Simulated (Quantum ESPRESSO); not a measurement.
**Bands by layer and vacuum level of bilayer T-CdCl2**

Aim: the bands that angle-resolved photoemission would see on bilayer T-CdCl2, and the vacuum level. Spin–orbit coupling is left out of the bands unless a step names it.

Main program and level: Quantum ESPRESSO 7.5; DFT, PBEsol, plane waves, ultrasoft GBRV pseudopotentials, scalar-relativistic.

The database entry behind the starting cell has ideal inner coordinates that were not refined, so it need not match the best structure at ambient conditions.

## Step 1: Set-up

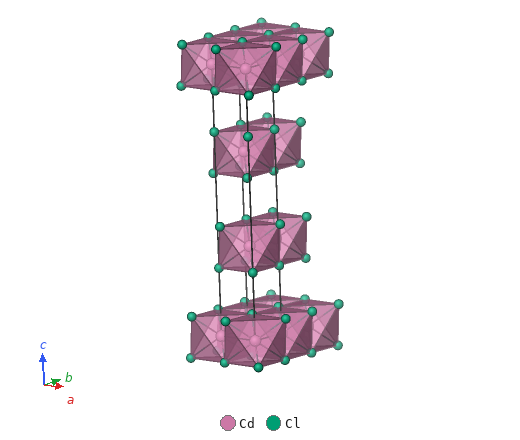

The starting structure, seen slightly off an axis (cadmium pink, chlorine teal). 1×2×1 cells are drawn. This picture shows the conventional cell, with its axes. Bonds to atoms that aren't drawn are left out. Some periodic images of atoms are drawn too.

## Step 2: The crystal that the slab is cut from

The crystal itself, as given and without relaxation, is the reference for what the surface changes.

The input, scf.in:

```
&control
  calculation = 'scf'
  prefix = 'pes'
  outdir = './tmp'
  pseudo_dir = './pp'
  tprnfor = .true.
  tstress = .true.
/
&system
  ibrav = 0
  nat = 3
  ntyp = 2
  ecutwfc = 40.0
  ecutrho = 200.0
  occupations = 'smearing'
  nbnd = 17
  smearing = 'fd'
  degauss = 0.00147
/
&electrons
  conv_thr = 1.8e-08
  mixing_beta = 0.5
  electron_maxstep = 120
/
ATOMIC_SPECIES
Cd 112.4140 cd_pbesol_v1.uspp.F.UPF
Cl 35.4500 cl_pbesol_v1.4.uspp.F.UPF
CELL_PARAMETERS angstrom
 1.925000000 1.111399268 5.820000000
 -1.925000000 1.111399268 5.820000000
 0.000000000 -2.222798536 5.820000000
ATOMIC_POSITIONS crystal
Cd 0.000000000 0.000000000 0.000000000
Cl 0.750000000 0.750000000 0.750000000
Cl 0.250000000 0.250000000 0.250000000
K_POINTS automatic
8 8 8 0 0 0
```

Started as:

```
$ OMP_NUM_THREADS=1 mpirun -n 4 pw.x -nk 4 -in scf.in > scf.out
```

Log:

```text
Program PWSCF v.7.5 starts

     This program is part of the open-source Quantum ESPRESSO suite
     for quantum simulation of materials; please cite
         "P. Giannozzi et al., J. Phys.:Condens. Matter 21 395502 (2009);
         "P. Giannozzi et al., J. Phys.:Condens. Matter 29 465901 (2017);
         "P. Giannozzi et al., J. Chem. Phys. 152 154105 (2020);
          URL
     in publications or presentations arising from this work. More details at

     Parallel version (MPI & OpenMP), running on       4 processor cores
     Number of MPI processes:                 4
     Threads/MPI process:                     1

     MPI processes distributed on     1 nodes
     90157 MiB available memory on the printing compute node when the environment starts

     Current dimensions of program PWSCF are:
     Max number of different atomic species (ntypx) = 10
     Max number of k-points (npk) =  40000
     Max angular momentum in pseudopotentials (lmaxx) =  4
     Message from routine setup:
     using ibrav=0 with symmetry is DISCOURAGED, use correct ibrav instead

     K-points division:     npool     =       4
     Subspace diagonalization in iterative solution of the eigenvalue problem:
     a serial algorithm will be used

     G-vector sticks info
     --------------------
     sticks:   dense  smooth     PW     G-vecs:    dense   smooth      PW
     Sum        1303    1031    337                24127    17217    3205

     Using Slab Decomposition

     bravais-lattice index     =            0
     lattice parameter (alat)  =      11.7730  a.u.
     unit-cell volume          =     504.1638 (a.u.)^3
     number of atoms/cell      =            3
     number of atomic types    =            2
     number of electrons       =        26.00
     number of Kohn-Sham states=           17
     kinetic-energy cutoff     =      40.0000  Ry
     charge density cutoff     =     200.0000  Ry
     scf convergence threshold =      1.8E-08
     mixing beta               =       0.5000
     number of iterations used =            8  plain     mixing
     Exchange-correlation= SLA  PW   PSX  PSC
                           (   1   4  10   8   0   0   0)

     celldm(1)=  11.773044  celldm(2)=   0.000000  celldm(3)=   0.000000
     celldm(4)=   0.000000  celldm(5)=   0.000000  celldm(6)=   0.000000

     crystal axes: (cart. coord. in units of alat)
               a(1) = (   0.308987   0.178394   0.934185 )
               a(2) = (  -0.308987   0.178394   0.934185 )
               a(3) = (   0.000000  -0.356788   0.934185 )

     reciprocal axes: (cart. coord. in units 2 pi/alat)
               b(1) = (  1.618189  0.934262  0.356817 )
               b(2) = ( -1.618189  0.934262  0.356817 )
               b(3) = ( -0.000000 -1.868523  0.356817 )

     PseudoPot. # 1 for Cd read from file:
     ./pp/cd_pbesol_v1.uspp.F.UPF
     Pseudo is Ultrasoft + core correction, Zval = 12.0
     Generated by new atomic code, or converted to UPF format
     Using radial grid of  889 points,  6 beta functions with:
                l(1) =   0
                l(2) =   0
                l(3) =   1
                l(4) =   1
                l(5) =   2
                l(6) =   2
     Q(r) pseudized with  6 coefficients,  rinner =    1.000   1.000   1.000
                                                       1.000   1.000

     PseudoPot. # 2 for Cl read from file:
     ./pp/cl_pbesol_v1.4.uspp.F.UPF
     Pseudo is Ultrasoft + core correction, Zval =  7.0
     Generated by new atomic code, or converted to UPF format
     Using radial grid of  909 points,  6 beta functions with:
                l(1) =   0
                l(2) =   0
                l(3) =   1
                l(4) =   1
                l(5) =   2
                l(6) =   2
     Q(r) pseudized with  8 coefficients,  rinner =    1.300   1.300   1.300
                                                       1.300   1.300

     atomic species   valence    mass     pseudopotential
     Cd               12.00   112.41400     Cd( 1.00)
     Cl                7.00    35.45000     Cl( 1.00)

     12 Sym. Ops., with inversion, found

   Cartesian axes

     site n.     atom                  positions (alat units)
         1        Cd     tau(   1) = (   0.0000000   0.0000000   0.0000000  )
         2        Cl     tau(   2) = (   0.0000000   0.0000000   2.1019171  )
         3        Cl     tau(   3) = (   0.0000000   0.0000000   0.7006390  )

     number of k points=    65  Fermi-Dirac smearing, width (Ry)=  0.0015
                       cart. coord. in units 2pi/alat
        k(    1) = (   0.0000000   0.0000000   0.0000000), wk =   0.0039062
        k(    2) = (  -0.0000000  -0.2335654   0.0446021), wk =   0.0234375
        k(    3) = (  -0.0000000  -0.4671309   0.0892043), wk =   0.0234375
        k(    4) = (  -0.0000000  -0.7006963   0.1338064), wk =   0.0234375
        k(    5) = (   0.0000000   0.9342617  -0.1784086), wk =   0.0117188
        k(    6) = (  -0.2022736  -0.1167827   0.0892043), wk =   0.0234375
        k(    7) = (  -0.2022736  -0.3503481   0.1338064), wk =   0.0468750
        k(    8) = (  -0.2022736  -0.5839136   0.1784086), wk =   0.0468750
        k(    9) = (  -0.2022736   1.0510444  -0.1338064), wk =   0.0468750
        k(   10) = (  -0.2022736   0.8174790  -0.0892043), wk =   0.0468750
        k(   11) = (  -0.2022736   0.5839136  -0.0446021), wk =   0.0468750
        k(   12) = (  -0.2022736   0.3503481   0.0000000), wk =   0.0234375
        k(   13) = (  -0.4045472  -0.2335654   0.1784086), wk =   0.0234375
        k(   14) = (  -0.4045472  -0.4671309   0.2230107), wk =   0.0468750
        k(   15) = (  -0.4045472   1.1678272  -0.0892043), wk =   0.0468750
        k(   16) = (  -0.4045472   0.9342617  -0.0446021), wk =   0.0468750
[...]
k(   58) = (   1.2136416   0.2335654  -0.1784086), wk =   0.0234375
        k(   59) = (   1.0113680   0.5839136  -0.1784086), wk =   0.0234375
        k(   60) = (  -0.0000000   0.0000000   0.4014192), wk =   0.0078125
        k(   61) = (   0.0000000   1.6349580   0.0892043), wk =   0.0234375
        k(   62) = (   0.0000000   1.4013926   0.1338064), wk =   0.0234375
        k(   63) = (   1.4159152   0.8174790  -0.2230107), wk =   0.0234375
        k(   64) = (   1.4159152   0.5839136  -0.1784086), wk =   0.0234375
        k(   65) = (   0.0000000   0.0000000  -0.5352257), wk =   0.0039062

     Dense  grid:    24127 G-vectors     FFT dimensions: (  54,  54,  54)

     Smooth grid:    17217 G-vectors     FFT dimensions: (  48,  48,  48)

     Estimated max dynamical RAM per process >      54.27 MB

[...]
1.3813   1.6589   2.2184   2.5556   2.8781   7.4732  10.2084  10.7002
    12.3704

          k =-0.2023-0.5839 0.1784 (  2157 PWs)   bands (ev):

   -10.3551 -10.0616  -3.4057  -3.3164  -3.1577  -3.1229  -3.0406  -0.1114
     0.9785   1.1751   1.8679   2.3377   2.7743   7.9222  10.6214  11.3475
    12.2475

          k =-0.2023 1.0510-0.1338 (  2156 PWs)   bands (ev):

[...]
12.1718

          k =-0.2023 0.8175-0.0892 (  2153 PWs)   bands (ev):

[...]
12.3839

          k =-0.2023 0.5839-0.0446 (  2154 PWs)   bands (ev):

[...]
12.4193

          k =-0.2023 0.3503 0.0000 (  2159 PWs)   bands (ev):

[...]
12.3849

          k =-0.4045-0.2336 0.1784 (  2153 PWs)   bands (ev):

[...]
12.5453

          k =-0.4045-0.4671 0.2230 (  2148 PWs)   bands (ev):

[...]
12.1143

          k =-0.4045 1.1678-0.0892 (  2152 PWs)   bands (ev):

[...]
12.1990

          k =-0.4045 0.9343-0.0446 (  2147 PWs)   bands (ev):

[...]
12.1916

          k =-0.4045 0.7007 0.0000 (  2145 PWs)   bands (ev):

[...]
k =-0.6068-0.3503 0.2676 (  2150 PWs)   bands (ev):

[...]
k =-0.6068 1.2846-0.0446 (  2154 PWs)   bands (ev):

[...]
k =-0.6068 1.0510 0.0000 (  2160 PWs)   bands (ev):

[...]
k = 0.8091 0.4671-0.3568 (  2146 PWs)   bands (ev):

[...]
k =-0.0000 0.0000 0.1338 (  2161 PWs)   bands (ev):

[...]
k =-0.0000-0.2336 0.1784 (  2155 PWs)   bands (ev):

[...]
k =-0.0000-0.4671 0.2230 (  2160 PWs)   bands (ev):

[...]
k = 0.0000 1.1678-0.0892 (  2149 PWs)   bands (ev):

[...]
k = 0.0000 0.9343-0.0446 (  2156 PWs)   bands (ev):

[...]
k = 0.0000 0.7007 0.0000 (  2155 PWs)   bands (ev):

[...]
k = 0.0000 0.4671 0.0446 (  2154 PWs)   bands (ev):

[...]
k =-0.2023-0.1168 0.2230 (  2158 PWs)   bands (ev):

[...]
k =-0.2023-0.3503 0.2676 (  2151 PWs)   bands (ev):

[...]
k =-0.2023 1.2846-0.0446 (  2154 PWs)   bands (ev):

[...]
k =-0.2023 1.0510 0.0000 (  2157 PWs)   bands (ev):

[...]
k =-0.2023 0.8175 0.0446 (  2158 PWs)   bands (ev):

[...]
k =-0.2023 0.5839 0.0892 (  2148 PWs)   bands (ev):

[...]
k =-0.4045-0.2336 0.3122 (  2160 PWs)   bands (ev):

[...]
k =-0.4045 1.4014 0.0000 (  2151 PWs)   bands (ev):

[...]
k =-0.4045 1.1678 0.0446 (  2150 PWs)   bands (ev):

[...]
k =-0.4045 0.9343 0.0892 (  2147 PWs)   bands (ev):

[...]
k =-0.4045 0.7007 0.1338 (  2146 PWs)   bands (ev):

[...]
k = 1.0114 0.5839-0.3122 (  2143 PWs)   bands (ev):

[...]
k = 1.0114 0.3503-0.2676 (  2148 PWs)   bands (ev):

[...]
k = 1.0114 0.1168-0.2230 (  2153 PWs)   bands (ev):

[...]
k = 1.0114-0.1168-0.1784 (  2144 PWs)   bands (ev):

[...]
k = 0.8091 0.4671-0.2230 (  2157 PWs)   bands (ev):

[...]
k = 0.8091 0.2336-0.1784 (  2155 PWs)   bands (ev):

[...]
k = 0.6068 0.3503-0.1338 (  2149 PWs)   bands (ev):

[...]
k =-0.0000 0.0000 0.2676 (  2182 PWs)   bands (ev):

[...]
k =-0.0000-0.2336 0.3122 (  2160 PWs)   bands (ev):

[...]
k = 0.0000 1.4014 0.0000 (  2157 PWs)   bands (ev):

[...]
k = 0.0000 1.1678 0.0446 (  2143 PWs)   bands (ev):

[...]
k = 0.0000 0.9343 0.0892 (  2160 PWs)   bands (ev):

[...]
k =-0.2023-0.1168 0.3568 (  2165 PWs)   bands (ev):

[...]
k =-0.2023 1.5182 0.0446 (  2153 PWs)   bands (ev):

[...]
k =-0.2023 1.2846 0.0892 (  2158 PWs)   bands (ev):

[...]
k =-0.2023 1.0510 0.1338 (  2151 PWs)   bands (ev):

[...]
k = 1.2136 0.7007-0.2676 (  2160 PWs)   bands (ev):

[...]
k = 1.2136 0.4671-0.2230 (  2160 PWs)   bands (ev):

[...]
k = 1.2136 0.2336-0.1784 (  2148 PWs)   bands (ev):

[...]
12.1322

          k = 1.0114 0.5839-0.1784 (  2146 PWs)   bands (ev):

[...]
12.2867

          k =-0.0000 0.0000 0.4014 (  2194 PWs)   bands (ev):

[...]
12.1383

          k = 0.0000 1.6350 0.0892 (  2171 PWs)   bands (ev):

[...]
12.3115

          k = 0.0000 1.4014 0.1338 (  2162 PWs)   bands (ev):

   -10.3671 -10.1866  -3.4260  -3.3993  -3.1783  -3.1466  -3.0820  -0.0932
     1.3222   1.8044   2.0487   2.2532   2.8660   7.7329  10.2909  11.5498
    12.5653

          k = 1.4159 0.8175-0.2230 (  2169 PWs)   bands (ev):

   -10.5136 -10.2236  -3.4801  -3.4775  -3.2705  -3.1147  -3.1010   0.2919
     1.6404   2.0833   2.1053   2.6217   2.9052   7.5812   9.5340  11.6832
    12.3780

          k = 1.4159 0.5839-0.1784 (  2168 PWs)   bands (ev):

   -10.4054 -10.2033  -3.4369  -3.4140  -3.2156  -3.1361  -3.0938   0.0190
     1.4519   1.8728   2.0313   2.3954   2.8216   7.7665  10.3170  11.2998
    12.0859

          k = 0.0000 0.0000-0.5352 (  2176 PWs)   bands (ev):

   -10.5676 -10.2441  -3.5101  -3.5101  -3.3040  -3.0989  -3.0989   0.4777
     1.5959   2.2099   2.2099   2.9111   2.9111   7.4203   9.0211  12.1918
    12.1918

     the Fermi energy is     4.0641 ev

!    total energy              =    -181.12830344 Ry
     estimated scf accuracy    <          5.3E-09 Ry
     smearing contrib. (-TS)   =       0.00000000 Ry
     internal energy E=F+TS    =    -181.12830344 Ry

     The total energy is F=E-TS. E is the sum of the following terms:
     one-electron contribution =     -59.00132127 Ry
     hartree contribution      =      45.98225532 Ry
     xc contribution           =     -57.76017749 Ry
     ewald contribution        =    -110.34905999 Ry

     convergence has been achieved in   7 iterations

     negative rho (up, down):  5.048E-02 0.000E+00

     Forces acting on atoms (cartesian axes, Ry/au):

     atom    1 type  1   force =    -0.00000000   -0.00000000   -0.00000000
     atom    2 type  2   force =     0.00000000    0.00000000   -0.01099646
     atom    3 type  2   force =    -0.00000000   -0.00000000    0.01099646

     Total force =     0.015551     Total SCF correction =     0.000035

     Computing stress (Cartesian axis) and pressure

     negative rho (up, down):  5.048E-02 0.000E+00
          total   stress  (Ry/bohr**3)                   (kbar)     P=      -12.53
  -0.00009052   0.00000000  -0.00000000          -13.32        0.00       -0.00
   0.00000000  -0.00009052  -0.00000000            0.00      -13.32       -0.00
   0.00000000  -0.00000000  -0.00007449            0.00       -0.00      -10.96

     XML data file, charge density, pseudopotentials, collected wavefunctions

     Called by init_run:

     Called by electrons:

     Called by c_bands:

     Called by *egterg:

     Called by h_psi:
                                        0.00s GPU  (     632 calls)

     General routines

     Parallel routines

=------------------------------------------------------------------------------=
   JOB DONE.
=------------------------------------------------------------------------------=
```

Run time: 10 s. Hardware: 4 MPI ranks of AMD EPYC 9R45, shared host.

This step gave:

| Quantity | Value |
| --- | --- |
| free energy | -2464.3761 eV |
| Fermi energy | 4.064 eV |
| pressure | -1.253 GPa |
| gap on the k-mesh | 3.252 eV |

At this level the gap is 3.25 eV on the k-mesh of the self-consistent run, which can miss the band edges.

[end of part 1 of 4]

[Logs are printed without paths, hosts, clocks, repeated set-up lines and the standing remarks that a program may print on its own settings, such as how far it seeks lower states.]

[Hosts, paths, dates, database ids (printed as entryN), source tags and the programs' standing remarks are cut or masked in the printed files.]

[Maps of the electrostatic potential energy from the unnamed code leave out the sawtooth potential of an applied field or a dipole correction, so their vacuum need not be flat; work functions include it.]
